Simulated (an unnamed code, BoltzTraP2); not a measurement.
# Strain and the band edges of LaN

What does a small strain do to the gap and valleys of LaN? The cell was relaxed beforehand at this level; its volume lies 5.1 % under that of the starting entry.

Method: DFT LDA, scalar-relativistic, plane waves, PAW, in the unnamed code.

### 1. The structure

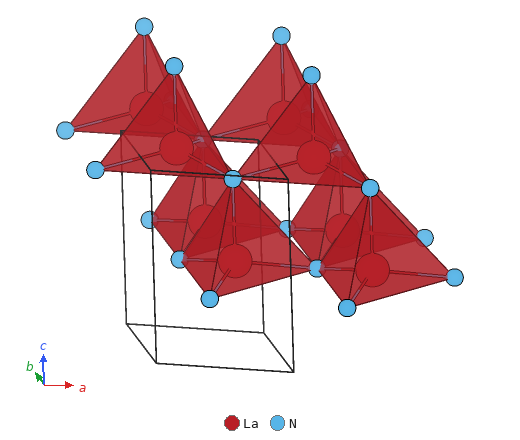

The starting structure, seen slightly off an axis (lanthanum red, nitrogen blue). 2×2×1 cells are drawn. Some periodic images of atoms are drawn too.

### 2. Tight relaxation

The runs that follow take small differences, which need a base closer to rest than an ordinary relaxation gives.

input.yaml

```yaml
crystal:
  lattice:
    - [4.1008591589, -2.862e-07, 0.0]
    - [-2.0504293316, 3.5514483521, 0.0]
    - [0.0, 0.0, 5.7199832041]
  atoms:
    - { symbol: La, position: [0.3333333333, 0.6666666667, 0.9927336535] }
    - { symbol: La, position: [0.6666666667, 0.3333333333, 0.4927336535] }
    - { symbol: "N", position: [0.3333333333, 0.6666666667, 0.4172663465] }
    - { symbol: "N", position: [0.6666666667, 0.3333333333, 0.9172663465] }
kpoints:
  mp_grid: { grid: [9, 9, 6] }
hamiltonian:
  xc: lda
scf:
  occupations: { method: fixed }
output:
  forces: true
  stress: true
  eigenvalues: true
relax:
  adjacent_minimum: "off"
  f_tol: 0.001
  max_steps: 60
  cell: { stress_tol: 0.01 }
```

Command:

```sh
$ dft run input.yaml --threads 2 --pin off --max-ram 5120MiB --backend cpu --events-out ev --progress --plain --runs-dir out
```

Numbers of over 12 decimals in the logs are rounded to 6 here.

What it wrote:

```text
Engine: dft, x86_64-unknown-linux-gnu
Pseudopotentials: kind: paw
Pseudopotential: La, paw, valence charge 11, recommended cutoff 420 eV (normal), La.paw
Pseudopotential: N, paw, valence charge 5, recommended cutoff 420 eV (normal), N.paw
Functional definition: SPW92
  exchange = slater_x
  correlation = pw_c
Crystal: 4 atoms, lattice volume = 83.306 Å³
Basis set: ecut = 420 eV, 1639 PW (Γ)
[...]
cell:  # Å, volume = 83.3058 Å³
    - [4.100859, -2.8619626392125056e-7, 0.0]
    - [-2.050429, 3.551448, 0.0]
    - [0.0, 0.0, 5.7199832041]
  atoms:
    - { symbol: La, position: [0.333333, 0.666667, 0.9927336535] }
    - { symbol: La, position: [0.666667, 0.333333, 0.4927336535] }
    - { symbol: N, position: [0.333333, 0.666667, 0.4172663465] }
    - { symbol: N, position: [0.666667, 0.333333, 0.9172663465] }
[key lines of the parts left out:]
SCF converged after 6 iterations
Free energy (F): -12905.377366 eV
Fermi energy:    10.025839 eV
P = ⅓ Tr σ = 0.0007 GPa (0.007 kbar)
```

The job ended after 4.8 s (2 threads of Intel Xeon 6975P-C (Granite Rapids), shared host; peak memory 0.43 GiB).

Little changed from the start: no atom moved by 0.005 Å and no cell edge by 0.1 %.

Numbers from this step:

```
free energy                         : -12905.3774 eV
pressure                            : 7.42e-4 GPa
energy per atom                     : -3226.3443 eV
volume per atom                     : 20.83 Å³
VBM k                               : 0.3333, 0.3333, 0
CBM k                               : 0, 0, 0
gap on the ground-state mesh        : 0.9263 eV
direct gap on the ground-state mesh : 1.269 eV
```

### 3. Effective masses

The curvature is taken from levels at small steps around each extremum, in 13 directions and at two step lengths.

input.yaml, the sections that differ from step 2:

```yaml
scf:
  occupations: { method: gaussian, width: 0.01 }
  n_extra_bands: 10
output:
  eigenvalues: true
  eigenstates:
    kpoints:
      - [0.0, 0.0, 0.0]
      - [0.005221376, -0.002610688, 0.0]
      - [0.0, 0.004521844, 0.0]
      - [0.0, 0.0, 0.007282909]
      - [0.00369207, 0.001351392, 0.0]
      - [0.003692071, -0.005043462, 0.0]
      - [0.00369207, -0.001846035, 0.005149794]
      - [0.00369207, -0.001846035, -0.005149794]
      [... 257 more points cut here ...]
checkpoint:
  read: start.run
  write: ck
  compress: false
  write_wavefunctions: false
  write_every: 100000
# crystal, kpoints, hamiltonian: as in step 2
# relax: removed
```

What it wrote:

```text
[...]
Crystal: 4 atoms, lattice volume = 83.306 Å³
Basis set: ecut = 420 eV, 1639 PW (Γ)
Bands: 26, of which v1, the nominal top of the filled ones, is band 16 counted from 1 (15 counted from 0)
Symmetry: 12 space group operations
[...]
k-points: 48 of 486 (time reversal used)
[...]
--- Band table (eV; the first three rows and the last of 48) ---
  k-point 0: bands = [... 12 lower, 8.0848, 8.0848, 8.4046, 9.5850, 10.9521, 12.5383, 12.5383, 13.1114, ... 6 higher]
  k-point 1: bands = [... 12 lower, 8.0078, 8.0078, 8.1158, 9.2119, 11.2159, 12.6746, 12.6746, 12.9425, ... 6 higher]
  k-point 2: bands = [... 12 lower, 7.7635, 7.8226, 7.8226, 8.4527, 11.6758, 12.5820, 12.9733, 12.9733, ... 6 higher]
  k-point 47: bands = [... 12 lower, 8.3411, 8.3411, 9.1850, 9.1850, 11.7351, 11.7351, 13.2444, 13.2444, ... 6 higher]
[key lines of the parts left out:]
SCF converged after 2 iterations
Free energy (F): -12905.377366 eV
Fermi energy:    10.489022 eV
```

Wall time 10 s (2 threads); peak memory 0.58 GiB; 20 s of CPU time.

This step gave:

* gap: 0.9263 eV
* least direct gap at the extrema: 1.269 eV

Principal masses from central differences at 0.008 and 0.03 1/Å; none where several bands meet, where no mass tensor could be fitted or where the gap at the point is too small for a parabola. Band extrema:

```csv
band,point,k1,k2,k3,valleys in the zone,degeneracy,E - E_VBM (eV),direct gap there (eV),m1 (m_e),m2 (m_e),m3 (m_e),DOS mass of one valley (m_e),conductivity mass (m_e),non-parabolicity (1/eV)
conduction,Γ,0,0,0,1,1,0.9263,1.367,0.391,0.443,0.443,0.425,0.424,-
conduction,K,0.3333,0.3333,0,2,1,1.269,1.269,0.466,0.47,2.55,0.824,0.643,-
conduction,"(0,0.4,0)",0,0.3983,0,6,1,1.325,1.914,0.546,0.816,1.25,0.822,0.777,-
valence,K,0.3333,0.3333,0,2,1,0,1.269,1.21,3.47,3.5,2.45,2.15,-
valence,Γ,0,0,0,1,1,-0.4408,1.367,0.273,1.73,1.74,0.937,0.623,-
```

The refined gap is 0.926 eV, within a few meV of the value on the ground-state mesh. Spin–orbit coupling is left out, and with these heavy atoms it can move the edges and change the masses.

### 4. Strained cell: uniform, +0.5 %

Uniform scaling of the cell gives the volume potentials and the stiffness against it.

The cell differs from the one that the last finished run ended in (a 4.101 → 4.121 Å, b 4.101 → 4.121 Å, c 5.720 → 5.749 Å).

input.yaml

```yaml
crystal:
  lattice:
    - [4.1213634547, -2.876e-07, 0.0]
    - [-2.0606814783, 3.5692055938, 0.0]
    - [0.0, 0.0, 5.7485831201]
  atoms:
    - { symbol: La, position: [0.3333333333, 0.6666666667, 0.9927336535] }
    - { symbol: La, position: [0.6666666667, 0.3333333333, 0.4927336535] }
    - { symbol: "N", position: [0.3333333333, 0.6666666667, 0.4172663465] }
    - { symbol: "N", position: [0.6666666667, 0.3333333333, 0.9172663465] }
kpoints:
  mp_grid: { grid: [6, 6, 4] }
hamiltonian:
  xc: lda
scf:
  occupations: { method: gaussian, width: 0.01 }
  n_extra_bands: 7
output:
  forces: true
  stress: true
  eigenvalues: true
  eigenstates:
    kpoints:
      - [0.0, 0.0, 0.0]
      - [0.333333333, 0.333333333, 0.0]
      - [-0.398300663, 0.398300663, 0.0]
      - [0.0, -0.398300663, 0.0]
      - [-0.398300663, 0.0, 0.0]
      - [0.333333333, 0.333333333, 0.0]
  write_potential: true
  volumetric_format: npy
relax:
  adjacent_minimum: "off"
  f_tol: 0.002
  max_steps: 30
```

What it wrote:

```text
[...]
--- Relaxed structure (2 steps of the walk, 2 accepted, 0 SCFs on fresh bases) ---
  F+E_penalty+E_count = -12905.37021408 eV   max|allowed force component| = 1.958e-4 eV/Å
  atoms:
    - { symbol: La, position: [0.333333, 0.666667, 0.993285] }
    - { symbol: La, position: [0.666667, 0.333333, 0.493285] }
    - { symbol: N, position: [0.333333, 0.666667, 0.416715] }
    - { symbol: N, position: [0.666667, 0.333333, 0.916715] }
[key lines of the parts left out:]
SCF converged after 5 iterations
Free energy (F): -12905.370214 eV
Fermi energy:    10.262843 eV
P = ⅓ Tr σ = -1.5174 GPa (-15.174 kbar)
```

Elapsed: 3.3 s, on 2 threads; peak memory 0.4 GiB.

No atom moved by 0.005 Å in the relaxation.

From the run's Fermi level; bands 1 to 16 are filled. Levels at the listed points:

```csv
k1,k2,k3,band 14 (eV),band 15 (eV),band 16 (eV),band 17 (eV),band 18 (eV),band 19 (eV)
0,0,0,-2.339,-2.025,-0.9023,0.4808,2.07,2.07
0.3333,0.3333,0,-1.67,-1.67,-0.4808,0.8514,1.41,2.59
-0.3983,0.3983,0,-1.539,-1.282,-1.029,0.9009,1.932,1.934
0,-0.3983,0,-1.539,-1.282,-1.029,0.9009,1.932,1.934
-0.3983,0,0,-1.539,-1.282,-1.029,0.9009,1.932,1.934
0.3333,0.3333,0,-1.67,-1.67,-0.4808,0.8514,1.41,2.59
```

The pressure is -1.52 GPa.

### 5. Strained cell: uniform, -0.5 %

The same strain reversed: the difference of the two runs gives the linear term.

The cell differs from the one that the last finished run ended in (a 4.121 → 4.080 Å, b 4.121 → 4.080 Å, c 5.749 → 5.691 Å).

input.yaml, as its differences from that of step 4:

```diff
@@ -2,5 +2,5 @@
   lattice:
-    - [4.1213634547, -2.876e-07, 0.0]
-    - [-2.0606814783, 3.5692055938, 0.0]
-    - [0.0, 0.0, 5.7485831201]
+    - [4.0803548631, -2.848e-07, 0.0]
+    - [-2.040177185, 3.5336911103, 0.0]
+    - [0.0, 0.0, 5.6913832881]
   atoms:
```

What it wrote:

```text
[...]
Crystal: 4 atoms, lattice volume = 82.062 Å³
Basis set: ecut = 420 eV, 1603 PW (Γ)
Bands: 23, of which v1, the nominal top of the filled ones, is band 16 counted from 1 (15 counted from 0)
Symmetry: 12 space group operations
[...]
k-points: 21 of 144 (time reversal used)
[...]
--- Relaxed structure (3 steps of the walk, 3 accepted, 0 SCFs on fresh bases) ---
  F+E_penalty+E_count = -12905.36991232 eV   max|allowed force component| = 8.725e-5 eV/Å
  atoms:
    - { symbol: La, position: [0.333333, 0.666667, 0.992158] }
    - { symbol: La, position: [0.666667, 0.333333, 0.492158] }
    - { symbol: N, position: [0.333333, 0.666667, 0.417842] }
    - { symbol: N, position: [0.666667, 0.333333, 0.917842] }
[key lines of the parts left out:]
SCF converged after 2 iterations
Free energy (F): -12905.369912 eV
Fermi energy:    10.720585 eV
P = ⅓ Tr σ = 1.6252 GPa (16.252 kbar)
```

Run time: 3.7 s. Hardware: 2 threads; peak memory 0.4 GiB.

No atom moved by 0.005 Å in the relaxation.

From the run's Fermi level; bands 1 to 16 are filled. Levels at the listed points:

```csv
k1,k2,k3,band 14 (eV),band 15 (eV),band 16 (eV),band 17 (eV),band 18 (eV),band 19 (eV)
0,0,0,-2.471,-2.145,-0.9055,0.4437,2.026,2.026
0.3333,0.3333,0,-1.779,-1.779,-0.4438,0.7589,1.329,2.612
-0.3983,0.3983,0,-1.64,-1.348,-1.075,0.8207,1.859,1.894
0,-0.3983,0,-1.64,-1.348,-1.075,0.8207,1.859,1.894
-0.3983,0,0,-1.64,-1.348,-1.075,0.8207,1.859,1.894
0.3333,0.3333,0,-1.779,-1.779,-0.4438,0.7589,1.329,2.612
```

The pressure is 1.63 GPa.

### 6. Strained cell: along x, +0.5 %

A stretch along x gives the potentials and stresses for that axis.

The cell differs from the one that the last finished run ended in (a 4.080 → 4.121 Å, b 4.080 → 4.106 Å, c 5.691 → 5.720 Å).

input.yaml, as its differences from that of step 5:

```diff
@@ -2,5 +2,5 @@
   lattice:
-    - [4.0803548631, -2.848e-07, 0.0]
-    - [-2.040177185, 3.5336911103, 0.0]
-    - [0.0, 0.0, 5.6913832881]
+    - [4.1213634547, -2.862e-07, 0.0]
+    - [-2.0606814783, 3.5514483521, 0.0]
+    - [0.0, 0.0, 5.7199832041]
   atoms:
```

What it wrote:

```text
[...]
--- Relaxed structure (4 steps of the walk, 3 accepted, 0 SCFs on fresh bases) ---
  F+E_penalty+E_count = -12905.37520140 eV   max|allowed force component| = 1.039e-4 eV/Å
  atoms:
    - { symbol: La, position: [0.332743, 0.665487, 0.992510] }
    - { symbol: La, position: [0.667257, 0.334513, 0.492510] }
    - { symbol: N, position: [0.333423, 0.666846, 0.417490] }
    - { symbol: N, position: [0.666577, 0.333154, 0.917490] }
[key lines of the parts left out:]
SCF converged after 5 iterations
Free energy (F): -12905.375201 eV
Fermi energy:    10.414534 eV
P = ⅓ Tr σ = -0.5577 GPa (-5.577 kbar)
```

Run time: 9 s. Hardware: 2 threads; peak memory 0.43 GiB; 17 s of CPU time.

Hardly anything moved in the relaxation; the energy changed by under 0.2 meV an atom.

From the run's Fermi level; bands 1 to 16 are filled. Levels at the listed points:

```csv
k1,k2,k3,band 14 (eV),band 15 (eV),band 16 (eV),band 17 (eV),band 18 (eV),band 19 (eV)
0,0,0,-2.381,-2.05,-0.8966,0.4721,2.028,2.064
0.3333,0.3333,0,-1.704,-1.699,-0.4722,0.8146,1.359,2.611
-0.3983,0.3983,0,-1.574,-1.308,-1.051,0.8752,1.894,1.913
0,-0.3983,0,-1.57,-1.3,-1.038,0.8765,1.875,1.925
-0.3983,0,0,-1.574,-1.308,-1.051,0.8752,1.894,1.913
0.3333,0.3333,0,-1.704,-1.699,-0.4722,0.8146,1.359,2.611
```

### 7. Strained cell: along x, -0.5 %

The opposite sign, so that central differences cancel the even orders.

The cell differs from the one that the last finished run ended in (a 4.121 → 4.080 Å, b 4.106 → 4.096 Å, γ 120.1 → 119.9°).

input.yaml, as its differences from that of step 6:

```diff
@@ -2,4 +2,4 @@
   lattice:
-    - [4.1213634547, -2.862e-07, 0.0]
-    - [-2.0606814783, 3.5514483521, 0.0]
+    - [4.0803548631, -2.862e-07, 0.0]
+    - [-2.040177185, 3.5514483521, 0.0]
     - [0.0, 0.0, 5.7199832041]
```

What it wrote:

```text
[...]
Crystal: 4 atoms, lattice volume = 82.889 Å³
Basis set: ecut = 420 eV, 1639 PW (Γ)
Bands: 23, of which v1, the nominal top of the filled ones, is band 16 counted from 1 (15 counted from 0)
Symmetry: 4 space group operations
[...]
k-points: 39 of 144 (time reversal used)
[...]
--- Relaxed structure (4 steps of the walk, 3 accepted, 0 SCFs on fresh bases) ---
  F+E_penalty+E_count = -12905.37516631 eV   max|allowed force component| = 1.751e-4 eV/Å
  atoms:
    - { symbol: La, position: [0.333951, 0.667902, 0.992900] }
    - { symbol: La, position: [0.666049, 0.332098, 0.492900] }
    - { symbol: N, position: [0.333226, 0.666452, 0.417100] }
    - { symbol: N, position: [0.666774, 0.333548, 0.917100] }
[key lines of the parts left out:]
SCF converged after 5 iterations
Free energy (F): -12905.375166 eV
Fermi energy:    10.564611 eV
P = ⅓ Tr σ = 0.5721 GPa (5.721 kbar)
```

It took 8.2 s on 2 threads; peak memory 0.43 GiB.

No atom moved by 0.005 Å in the relaxation.

From the run's Fermi level; bands 1 to 16 are filled. Levels at the listed points:

```csv
k1,k2,k3,band 14 (eV),band 15 (eV),band 16 (eV),band 17 (eV),band 18 (eV),band 19 (eV)
0,0,0,-2.426,-2.118,-0.9125,0.4539,2.033,2.071
0.3333,0.3333,0,-1.749,-1.744,-0.4539,0.7976,1.379,2.589
-0.3983,0.3983,0,-1.604,-1.323,-1.053,0.8484,1.892,1.924
0,-0.3983,0,-1.608,-1.331,-1.067,0.8468,1.901,1.92
-0.3983,0,0,-1.604,-1.323,-1.053,0.8484,1.892,1.924
0.3333,0.3333,0,-1.749,-1.744,-0.4539,0.7976,1.379,2.589
```

### 8. Strained cell: along z, +0.5 %

A stretch along z gives the potentials and stresses for that axis.

The cell differs from the one that the last finished run ended in (a 4.080 → 4.101 Å, c 5.720 → 5.749 Å; other edges change by under 0.2 %).

input.yaml, as its differences from that of step 7:

```diff
@@ -2,5 +2,5 @@
   lattice:
-    - [4.0803548631, -2.862e-07, 0.0]
-    - [-2.040177185, 3.5514483521, 0.0]
-    - [0.0, 0.0, 5.7199832041]
+    - [4.1008591589, -2.862e-07, 0.0]
+    - [-2.0504293316, 3.5514483521, 0.0]
+    - [0.0, 0.0, 5.7485831201]
   atoms:
```

What it wrote:

```text
[...]
Crystal: 4 atoms, lattice volume = 83.722 Å³
Basis set: ecut = 420 eV, 1651 PW (Γ)
Bands: 23, of which v1, the nominal top of the filled ones, is band 16 counted from 1 (15 counted from 0)
Symmetry: 12 space group operations
[...]
k-points: 21 of 144 (time reversal used)
[...]
--- Relaxed structure (3 steps of the walk, 3 accepted, 0 SCFs on fresh bases) ---
  F+E_penalty+E_count = -12905.37556896 eV   max|allowed force component| = 8.987e-4 eV/Å
  atoms:
    - { symbol: La, position: [0.333333, 0.666667, 0.993661] }
    - { symbol: La, position: [0.666667, 0.333333, 0.493661] }
    - { symbol: N, position: [0.333333, 0.666667, 0.416339] }
    - { symbol: N, position: [0.666667, 0.333333, 0.916339] }
[key lines of the parts left out:]
SCF converged after 3 iterations
Free energy (F): -12905.375569 eV
Fermi energy:    10.410676 eV
P = ⅓ Tr σ = -0.4319 GPa (-4.319 kbar)
```

It took 3.4 s on 2 threads; peak memory 0.41 GiB.

From the run's Fermi level; bands 1 to 16 are filled. Levels at the listed points:

```csv
k1,k2,k3,band 14 (eV),band 15 (eV),band 16 (eV),band 17 (eV),band 18 (eV),band 19 (eV)
0,0,0,-2.383,-2.092,-0.9183,0.4633,2.076,2.076
0.3333,0.3333,0,-1.714,-1.714,-0.4634,0.8352,1.43,2.568
-0.3983,0.3983,0,-1.571,-1.301,-1.04,0.8744,1.933,1.947
0,-0.3983,0,-1.571,-1.301,-1.04,0.8744,1.933,1.947
-0.3983,0,0,-1.571,-1.301,-1.04,0.8744,1.933,1.947
0.3333,0.3333,0,-1.714,-1.714,-0.4634,0.8352,1.43,2.568
```

[end of part 1 of 2]

[Launcher and loader lines and one remark on files are left out of these logs.]

[Logs are printed without paths, hosts, clocks, repeated set-up lines and the standing remarks that a program may print on its own settings, such as how far it seeks lower states.]

[Hosts, paths, dates, database ids (printed as entryN), source tags and the programs' standing remarks are cut or masked in the printed files.]
